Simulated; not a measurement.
# Do the potentials matter for GW? Selenium (P3_121, 3 atoms a cell) at Γ

Aim: G0W0 levels of Selenium (P3_121, 3 atoms a cell) at Γ with PAW set soft_1, hard PAW, norm-conserving and all-electron data.

Program: an electronic-structure code. Level of theory: G0W0 on PBE, plane waves, several kinds of atomic data. Results are calculated unless marked as measured.

## Step 1: Starting point

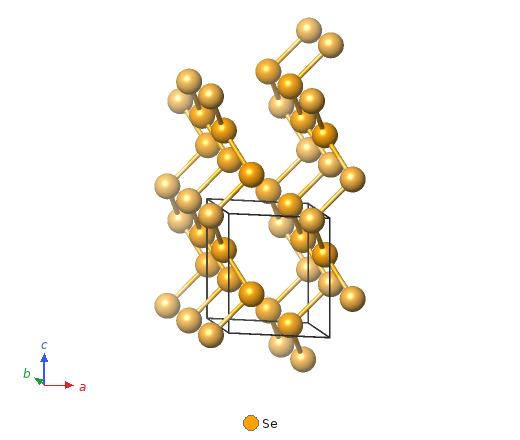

The starting structure, seen slightly off an axis (selenium orange). 1×2×2 cells are drawn. Some periodic images of atoms are drawn too.

The cell and positions come from the Crystallography Open Database and are kept as given unless a step says otherwise.

## Step 2: PAW set soft_1 data

Now the one-shot GW correction: screening in the RPA, then the self-energy of the levels asked for. This step takes PAW set soft_1 files.

This step: G0W0 on PBE, plane waves, PAW; PAW set soft_1.

Contents of input.yaml:

```yaml
crystal:
  lattice:
    - [4.3662, 0.0, 0.0]
    - [-2.1831, 3.781240118, 0.0]
    - [0.0, 0.0, 4.9536]
  atoms:
    - { symbol: Se, position: [0.2254, 0.0, 0.3333333333] }
    - { symbol: Se, position: [0.0, 0.2254, 0.6666666667] }
    - { symbol: Se, position: [0.7746, 0.7746, 0.0] }
kpoints:
  mp_grid: { grid: [6, 6, 4] }
hamiltonian:
  xc: pbe
  pseudopotentials: { kind: paw, paw: { folder: soft_1 } }
scf:
  occupations: { method: fixed }
gw:
  n_empty_bands: 341
  ecut_chi: 150.0
  qp_bands: [v6, c3]
  qp_kpoints: [[0, 0, 0]]
  screening: { model: contour_deformation }
```

Command:

```
> dft run input.yaml --threads 3 --pin off --max-ram 92160MiB --backend cuda --events-out ev --progress --plain --runs-dir out --devices 1 --max-vram 13GiB
```

Numbers of over 12 decimals in the logs are rounded to 6 here.

Output:

```text
GPUs: using 1 of 1 available (devices: 1).
Engine: dft, x86_64-unknown-linux-gnu
Pseudopotentials: kind: paw
Pseudopotential: Se, paw, valence charge 16, recommended cutoff 420 eV (normal), soft_1/Se.paw
Functional definition: PBE
  parameter kappa = 0.804
  parameter beta = 0.066725
  exchange = pbe_x(kappa = kappa, mu = beta*pi^2/3)
  correlation = pbe_c(beta = beta)
device memory: the entry about to start is reckoned to put 0.9 GiB on a device that reports 20.9 GiB free (of which the cap on the GPU budget leaves the run 13.0 GiB)
GPU FFT provider: cuFFT
GPU libraries: cuBLAS 13.8.2, cuFFT 12.4.0, cuSOLVER 12.3.4
Crystal: 3 atoms, lattice volume = 81.782 Å³
Basis set: ecut = 420 eV, 1583 PW (Γ)
Bands: 29, of which v1, the nominal top of the filled ones, is band 24 counted from 1 (23 counted from 0)
Symmetry: 6 space group operations
Space group: P3121 (ITA 152), of the structure as read, at distance tolerance 4.3e-5 Å
k-points: 24 of 144 (time reversal used)
Non-local potential: Se, projectors of the file, l = 0: 2, l = 1: 2, l = 2: 3, l = 3: 1
PAW form: soft (Blöchl's): semilocal exchange-correlation on the pseudo side does not see the compensation charge
PAW one-centre angular grid: Se, 590 points (default); XC on 64 Gauss nodes
Initial density: superposition of atomic densities (chi_scale 0.1, normalization cell)
Initial wavefunctions: pseudopotential atomic-orbital guess
GPU buffer pool allocated for 32400 grid points (all kernels)
GPU transforms: local potential and band sums: pruned to the plane-wave sphere, on 30×30×36
Functional: x = pbe(κ = 0.804, μ = 0.219515), c = pbe(β = 0.066725)
SCF iter   1: F=—  HF=-16407.299670 eV  |F-HF|=—  |Δ(HF+E_count)|=         —  Δρ=2.78e-2  dr2=3.89e-1  ethr=3.10e-3  ⟨swp⟩=4.7  Hψ=2552  notcnv=0  defer=56
preconditioner: auto → Resta (q_TF=auto, 2.496 Å⁻¹)  ε∞=3.8  [insulator: Δε(μ)=1.127 eV  Ē_g=10.457 eV  n_scr=20 (ndim 8)  ℏωp=17.4 eV  f_vac=0.063  ε∞_Penn≈3.8]
SCF iter   2: F=—  HF=-16407.242376 eV  |F-HF|=—  |Δ(HF+E_count)|=   5.73e-2  Δρ=1.54e-2  dr2=1.23e-1  ethr=8.11e-4  ⟨swp⟩=2.0  Hψ=939  notcnv=0  defer=67
SCF iter   3: F=—  HF=-16407.226581 eV  |F-HF|=—  |Δ(HF+E_count)|=   1.58e-2  Δρ=1.57e-3  dr2=1.72e-3  ethr=2.56e-4  ⟨swp⟩=2.4  Hψ=878  notcnv=0  defer=69
SCF iter   4: F=—  HF=-16407.227419 eV  |F-HF|=—  |Δ(HF+E_count)|=   8.38e-4  Δρ=6.17e-4  dr2=2.29e-4  ethr=3.58e-6  ⟨swp⟩=2.0  Hψ=1297  notcnv=0  defer=71
SCF iter   5: F=—  HF=-16407.227546 eV  |F-HF|=—  |Δ(HF+E_count)|=   1.27e-4  Δρ=2.01e-4  dr2=3.77e-5  ethr=4.77e-7  ⟨swp⟩=2.0  Hψ=1297  notcnv=0  defer=71
SCF iter   6: F=—  HF=-16407.227618 eV  |F-HF|=—  |Δ(HF+E_count)|=   7.28e-5  Δρ=5.28e-5  dr2=2.41e-6  ethr=7.86e-8  ⟨swp⟩=2.0  Hψ=888  notcnv=0  defer=46
SCF iter   7: F=-16407.227624 eV  HF=-16407.227624 eV  |F-HF|=1.06e-7  |Δ(HF+E_count)|=   5.52e-6  Δρ=1.06e-5  dr2=6.76e-8  ethr=2.08e-10  ⟨swp⟩=7.1  Hψ=3165  notcnv=0
SCF 1 converged in 7 iterations: F = -16407.227624 eV  dr2 = 6.76e-8
[...]
device memory: the entry about to start is reckoned to put 1.0 GiB (of the 1.1 GiB reckoned in all, the device holds 0.1 GiB already) on a device that reports 20.9 GiB free (of which the cap on the GPU budget leaves the run 12.9 GiB)
NSCF: frozen V_eff on 24 k-points, pencils in batches of 32, up to order 116
[...]
device memory: the entry about to start is reckoned to put 5.5 GiB on a device that reports 19.8 GiB free (of which the cap on the GPU budget leaves the run 13.0 GiB)
NSCF: frozen V_eff on 24 k-points
G₀W₀ screening: q 1/24
[... further progress lines ...]
SCF converged after 7 iterations
Free energy (F): -16407.227624 eV
Harris-Foulkes:  -16407.227624 eV  (|F-HF|=1.06e-7)
Internal energy: -16407.227624 eV  (E = F + TS)
E sigma→0 (E₀):  -16407.227624 eV
Fermi energy:    6.527454 eV
--- Per-component energies (eV) ---
  E_band       = -1244.097099
  E_kinetic    = 329.277930
  E_local      = -8421.310229  (includes V_loc(G=0)·N_el)
  E_nonlocal   = -1060.724501
  E_hartree    = 4372.041885
  E_xc         = -253.943232
  E_vxc        = -269.212467  (∫ρ·V_xc dr)
  E_paw        = -6390.993711  (= ΣΔE_a)
  E_vpaw       = -566.212201  (= ΣTr[D̂ρ^β])
  E_aug_tail   = -0.001113  (compensation charges beyond the density's cutoff)
  E_ewald      = -4981.574654
  E_smearing   = -0.000000  (= −TS)
  E_closure    = 0.000000  (closes the sum)
  Σ components = -16407.227624   (vs F -16407.227624, Δ=0.00e0)
--- Band table (eV; the first three rows and the last of 24) ---
  k-point 0: bands = [... 20 lower, 2.7575, 4.4707, 4.4707, 6.1043, 8.4024, 8.4024, 8.6787, 12.6864, ... 1 higher]
  k-point 1: bands = [... 20 lower, 3.0174, 4.5681, 4.9450, 5.6795, 7.9720, 8.0427, 8.2135, 13.2633, ... 1 higher]
  k-point 2: bands = [... 20 lower, 3.1291, 4.9683, 4.9683, 5.3905, 7.7285, 7.7285, 7.7960, 12.7991, ... 1 higher]
  k-point 23: bands = [... 20 lower, 1.5638, 5.5293, 6.2984, 6.2984, 7.5497, 9.2295, 9.2295, 13.1808, ... 1 higher]
--- G₀W₀: contour deformation, 7 samples at zero and on the imaginary axis and 2 off it, 144 q-points, 341 empty bands' worth ---
  eigenvalues of the whole cell's RPA ε∞ on this k-mesh (on a slab, of 1 + 4πα/V) = 9.1379, 9.1379, 13.7065; static W/v taken at q = 0 is 0.091473
  bands read: the sum over 365 bands ends inside a degenerate multiplet in 1 slot, whose members it reads at an even weight; the widest, k=21: bands 365 to 366 (counted from 1) at 1/2 each
    ik  band        ε_KS         Σx   Σc(E_QP)       V_xc       Z   E_QP_lin       E_QP  E_QP is
     0    19      2.6782   -18.2641     2.2830   -15.4537  0.6964     2.1496     2.1508  root
     0    20      2.6782   -18.2641     2.2830   -15.4537  0.6964     2.1496     2.1508  root
     0    21      2.7575   -17.0967     2.6421   -13.8967  0.6873     2.1890     2.1996  root
     0    22      4.4707   -17.1437     2.6343   -13.9114  0.6811     3.8500     3.8727  root
     0    23      4.4707   -17.1437     2.6343   -13.9114  0.6811     3.8500     3.8727  root
     0    24      6.1043   -17.6169     1.9759   -15.0073  0.7214     5.4585     5.4706  root
     0    25      8.4024   -10.7755    -4.1076   -15.0568  0.7261     8.5770     8.5761  root
     0    26      8.4024   -10.7755    -4.1076   -15.0568  0.7261     8.5770     8.5761  root
     0    27      8.6787    -9.9993    -4.1431   -14.3000  0.7277     8.8370     8.8363  root
```

Elapsed: 43 s, on 1 × NVIDIA H100 80GB HBM3 (shared by 6 runs) with 3 threads of AMD EPYC 7R13 (Zen 3), shared host; peak memory 1.5 GiB; 77 s of CPU time.

The column dr2 measures how far the density is from self-consistency, as an energy; F and HF (Harris–Foulkes) agree once it is small.

Numbers from this step:

```yaml
bands_summed: 365
rpa_eps_infinity_on_this_mesh_eigenvalues: 9.138, 9.138, 13.71
plane_waves_in_the_screening_matrix: 351
q_points_in_the_mesh: 144
least_direct_g0w0_gap_on_the_computed_points: 3.105 eV
```

## Step 3: Hard PAW data

This step: G0W0 on PBE, plane waves, PAW.

Edit input.yaml of step 2 so:

```diff
@@ -13,3 +13,3 @@
   xc: pbe
-  pseudopotentials: { kind: paw, paw: { folder: soft_1 } }
+  pseudopotentials: { kind: paw, source: dft }
 scf:
```

Output:

```text
GPUs: using 1 of 1 available (devices: 1).
[...]
GPU FFT provider: cuFFT
GPU libraries: cuBLAS 13.8.2, cuFFT 12.4.0, cuSOLVER 12.3.4
Crystal: 3 atoms, lattice volume = 81.782 Å³
Basis set: ecut = 580 eV, 2605 PW (Γ)
Bands: 29, of which v1, the nominal top of the filled ones, is band 24 counted from 1 (23 counted from 0)
[... 1 set-up line left out ...]
[...]
k-points: 24 of 144 (time reversal used)
[...]
GPU buffer pool allocated for 51840 grid points (all kernels)
[...]
SCF iter   1: F=—  HF=-16407.428280 eV  |F-HF|=—  |Δ(HF+E_count)|=         —  Δρ=2.75e-2  dr2=3.87e-1  ethr=3.10e-3  ⟨swp⟩=4.6  Hψ=2520  notcnv=0  defer=63
[...]
SCF iter   7: F=-16407.357375 eV  HF=-16407.357375 eV  |F-HF|=6.69e-8  |Δ(HF+E_count)|=   4.13e-6  Δρ=5.96e-6  dr2=2.31e-8  ethr=2.08e-10  ⟨swp⟩=6.3  Hψ=2692  notcnv=0
SCF 1 converged in 7 iterations: F = -16407.357375 eV  dr2 = 2.31e-8
[...]
NSCF: frozen V_eff on 24 k-points, pencils in batches of 32, up to order 116
[...]
NSCF: frozen V_eff on 24 k-points
G₀W₀ screening: q 1/24
[... further progress lines ...]
SCF converged after 7 iterations
Free energy (F): -16407.357375 eV
[...]
Internal energy: -16407.357375 eV  (E = F + TS)
E sigma→0 (E₀):  -16407.357375 eV
Fermi energy:    7.601504 eV
[...]
--- Band table (eV; the first three rows and the last of 24) ---
  k-point 0: bands = [... 20 lower, 3.8321, 5.5460, 5.5460, 7.1801, 9.4819, 9.4819, 9.7543, 13.7601, ... 1 higher]
  k-point 1: bands = [... 20 lower, 4.0907, 5.6432, 6.0206, 6.7552, 9.0500, 9.1215, 9.2890, 14.3379, ... 1 higher]
  k-point 2: bands = [... 20 lower, 4.2028, 6.0437, 6.0437, 6.4663, 8.8048, 8.8048, 8.8745, 13.8737, ... 1 higher]
  k-point 23: bands = [... 20 lower, 2.6379, 6.6046, 7.3725, 7.3725, 8.6310, 10.3063, 10.3063, 14.2564, ... 1 higher]
[...]
0    19      3.7516   -18.2598     2.2753   -15.4501  0.6960     3.2161     3.2173  root
     0    20      3.7516   -18.2598     2.2753   -15.4501  0.6960     3.2161     3.2173  root
     0    21      3.8321   -17.0952     2.6335   -13.8969  0.6868     3.2575     3.2673  root
     0    22      5.5460   -17.1421     2.6268   -13.9093  0.6815     4.9166     4.9400  root
     0    23      5.5460   -17.1421     2.6268   -13.9093  0.6815     4.9166     4.9400  root
     0    24      7.1801   -17.6156     1.9670   -15.0036  0.7216     6.5225     6.5351  root
     0    25      9.4819   -10.7773    -4.1179   -15.0579  0.7263     9.6452     9.6445  root
     0    26      9.4819   -10.7773    -4.1179   -15.0579  0.7263     9.6452     9.6445  root
     0    27      9.7543   -10.0066    -4.1522   -14.3071  0.7280     9.9032     9.9026  root
```

Run time: 54 s. Hardware: 1 × NVIDIA H100 80GB HBM3 (shared by 6 runs) with 3 threads; peak memory 1.6 GiB.

Numbers from this step:

```
bands summed                                 : 365
RPA ε∞ on this mesh (eigenvalues)            : 9.110, 9.110, 13.67
plane waves in the screening matrix          : 351
q-points in the mesh                         : 144
least direct G0W0 gap on the computed points : 3.109 eV
```

## Step 4: Norm-conserving data

This step: G0W0 on PBE, plane waves, norm-conserving pseudopotentials.

Edit input.yaml of step 3 so:

```diff
@@ -13,3 +13,3 @@
   xc: pbe
-  pseudopotentials: { kind: paw, source: dft }
+  pseudopotentials: { kind: nc }
 scf:
```

Output:

```text
GPUs: using 1 of 1 available (devices: 1).
[...]
GPU FFT provider: cuFFT
GPU libraries: cuBLAS 13.8.2, cuFFT 12.4.0, cuSOLVER 12.3.4
Crystal: 3 atoms, lattice volume = 81.782 Å³
Basis set: ecut = 1170.089609 eV, 7383 PW (Γ)
Bands: 29, of which v1, the nominal top of the filled ones, is band 24 counted from 1 (23 counted from 0)
[... 1 set-up line left out ...]
[...]
k-points: 24 of 144 (time reversal used)
[...]
0    22      5.3464   -17.1297     2.6445   -13.9039  0.6806     4.7436     4.7652  root
     0    23      5.3464   -17.1297     2.6445   -13.9039  0.6806     4.7436     4.7652  root
     0    24      6.9774   -17.6075     1.9913   -15.0033  0.7210     6.3532     6.3646  root
     0    25      9.2547   -10.8007    -4.0853   -15.0800  0.7257     9.4497     9.4487  root
     0    26      9.2547   -10.8007    -4.0853   -15.0800  0.7257     9.4497     9.4487  root
     0    27      9.5330   -10.0184    -4.1311   -14.3279  0.7272     9.7124     9.7115  root
[key lines of the parts left out:]
SCF converged after 7 iterations
Free energy (F): -9896.953876 eV
Fermi energy:    7.397734 eV
```

Wall time 82 s (1 × NVIDIA H100 80GB HBM3 (shared by 6 runs) with 3 threads); peak memory 2.4 GiB.

Numbers from this step:

- bands summed: 365
- RPA ε∞ on this mesh (eigenvalues): 9.254, 9.254, 13.84
- plane waves in the screening matrix: 351
- least direct G0W0 gap on the computed points: 3.084 eV

## Step 5: All-electron data

This step: G0W0 on PBE, plane waves, all-electron datasets made for the crystal.

Edit input.yaml of step 4 so:

```diff
@@ -13,3 +13,3 @@
   xc: pbe
-  pseudopotentials: { kind: nc }
+  pseudopotentials: { kind: all_electron }
 scf:
```

Output:

```text
GPUs: using 1 of 1 available (devices: 1).
[...]
GPU FFT provider: cuFFT
GPU libraries: cuBLAS 13.8.2, cuFFT 12.4.0, cuSOLVER 12.3.4
Crystal: 3 atoms, lattice volume = 81.782 Å³
Basis set: ecut = 2805 eV, 27649 PW (Γ), exchange–correlation on 160×160×180 points (8 copies of the dense FFT grid, shifted against one another)
Bands: 62, of which v1, the nominal top of the filled ones, is band 51 counted from 1 (50 counted from 0)
[...]
0    49      7.0960   -17.1462     2.6327   -13.9164  0.6818     6.4761     6.4990  root
     0    50      7.0960   -17.1462     2.6327   -13.9164  0.6818     6.4761     6.4990  root
     0    51      8.7291   -17.6166     1.9756   -15.0091  0.7218     8.0851     8.0972  root
     0    52     11.0372   -10.7686    -4.1129   -15.0609  0.7265    11.2175    11.2166  root
     0    53     11.0372   -10.7686    -4.1129   -15.0609  0.7265    11.2175    11.2166  root
     0    54     11.3101    -9.9975    -4.1475   -14.3091  0.7282    11.4749    11.4742  root
[key lines of the parts left out:]
SCF converged after 7 iterations
Free energy (F): -198376.963659 eV
Fermi energy:    9.152535 eV
```

Wall time 5.8 min (1 × NVIDIA H100 80GB HBM3 (shared by 6 runs) with 3 threads); peak memory 6.4 GiB; 9.8 min of CPU time.

Numbers from this step:

| Item | Value |
| --- | --- |
| bands summed | 392 |
| RPA ε∞ on this mesh (eigenvalues) | 9.079, 9.079, 13.64 |
| plane waves in the screening matrix | 351 |
| least direct G0W0 gap on the computed points | 3.119 eV |

## Step 6: The levels at Γ

PBE levels at Γ, in eV from the top filled level at Γ, which need not be the valence top:

```
band  PAW set soft_1  hard PAW  norm-conserving  all-electron
  v6          -3.426    -3.429           -3.427        -3.422
  v5          -3.426    -3.429           -3.427        -3.422
  v4          -3.347    -3.348           -3.351        -3.343
  v3          -1.634    -1.634           -1.631        -1.633
  v2          -1.634    -1.634           -1.631        -1.633
  v1           0.000     0.000            0.000         0.000
  c1           2.298     2.302            2.277         2.308
  c2           2.298     2.302            2.277         2.308
  c3           2.574     2.574            2.556         2.581
```

G0W0 levels at Γ, in eV from the top filled level at Γ, which need not be the valence top:

| band | PAW set soft_1 | hard PAW | norm-conserving | all-electron |
| --- | --- | --- | --- | --- |
| v6 | -3.320 | -3.318 | -3.318 | -3.314 |
| v5 | -3.320 | -3.318 | -3.318 | -3.314 |
| v4 | -3.271 | -3.268 | -3.276 | -3.265 |
| v3 | -1.598 | -1.595 | -1.599 | -1.598 |
| v2 | -1.598 | -1.595 | -1.599 | -1.598 |
| v1 | 0.000 | 0.000 | 0.000 | 0.000 |
| c1 | 3.106 | 3.109 | 3.084 | 3.119 |
| c2 | 3.106 | 3.109 | 3.084 | 3.119 |
| c3 | 3.366 | 3.367 | 3.347 | 3.377 |

Times are wall times on 1 × NVIDIA H100 80GB HBM3 (shared by 6 runs) with 3 threads of AMD EPYC 7R13 (Zen 3), shared host, good to a factor of about two.

| data | cutoff (eV) | plane waves | electrons | time | host memory (GiB) |
| --- | --- | --- | --- | --- | --- |
| PAW set soft_1 | 420 | 1583 | 48.0 | 43 s | 1.5 |
| hard PAW | 580 | 2605 | 48.0 | 54 s | 1.6 |
| norm-conserving | 1170 | 7383 | 48.0 | 82 s | 2.4 |
| all-electron | 2805 | 27649 | 102.0 | 5.8 min | 6.4 |

## Step 7: Outcome

```
PAW set soft_1  : direct gap at Γ 3.11 eV (start 2.30 eV)
hard PAW        : direct gap at Γ 3.11 eV (start 2.30 eV)
norm-conserving : direct gap at Γ 3.08 eV (start 2.28 eV)
all-electron    : direct gap at Γ 3.12 eV (start 2.31 eV)
settings        : 6×6×4 mesh, 341 empty bands, screening to 150 eV
```

Against the all-electron run, the direct G0W0 gap at Γ differs by −0.01 eV (PAW set soft_1), −0.01 eV (hard PAW) and −0.04 eV (norm-conserving), and the starting gap by −0.01, −0.01 and −0.03 eV. The largest difference in any level is −0.04 eV, for c1 on norm-conserving data. All runs share mesh, empty bands and screening cutoff, which are modest; harder data converge more slowly in bands, so part of the differences is basis error. The many-body steps are scalar-relativistic: spin-orbit coupling is not in them.

[Paths, hosts, dates, memory and timing lines, banners, echoed tables and standing remarks are left out of the program output.]

[Logs are printed without paths, hosts, clocks, repeated set-up lines and the standing remarks that a program may print on its own settings, such as how far it seeks lower states.]

[Runs of the session that timed out or met a known fault of the program may be left out.]

[Cells called generated may have been cut or substituted from an entry of the Crystallography Open Database or the Materials Project.]

[Hosts, paths, dates, database ids (printed as entryN), source tags and the programs' standing remarks are cut or masked in the printed files.]
